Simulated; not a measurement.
# The band structure of SrCl₂ under strain

SrCl₂ in the cubic space group Fm3̄m, a = 6.977 Å. A PBEsol calculation by the program (a plane-wave cutoff of 420 eV and 6 × 6 × 6 k-points). Changes of the cell edges count from the unstrained cell. Each panel has its zero at its own valence-band top.

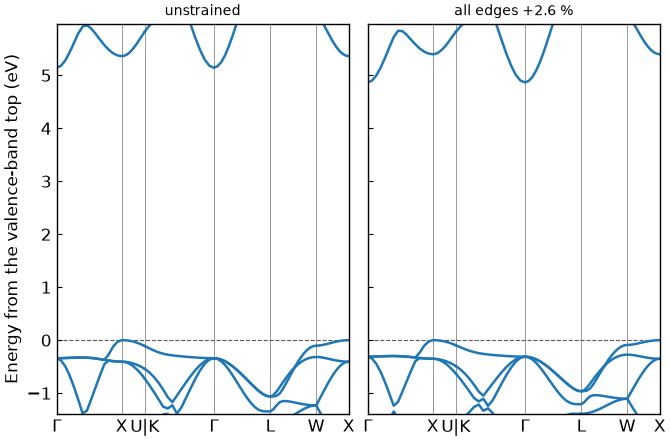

| cell | gap on the path (eV) | smallest vertical gap (eV) | valence top | conduction bottom |
| --- | --- | --- | --- | --- |
| unstrained | 5.14 | 5.36 | X | Γ |
| all edges +2.6 % | 4.87 | 5.18 | X | Γ |

The gap on this path is largest in the unstrained cell, 5.14 eV, and smallest at all edges +2.6 %, 4.87 eV. Gaps from PBEsol tend to fall short of measured ones, often by a third or more.

Measured cost of the runs behind these results (SCF, bands and DOS, PBEsol, SrCl2, 3 atoms, k-mesh 6×6×6, cutoff 420 eV, dense mesh 12×12×12): 2 runs, 3 to 3.5 s each, on 4 threads of Arm Neoverse V2, shared host.
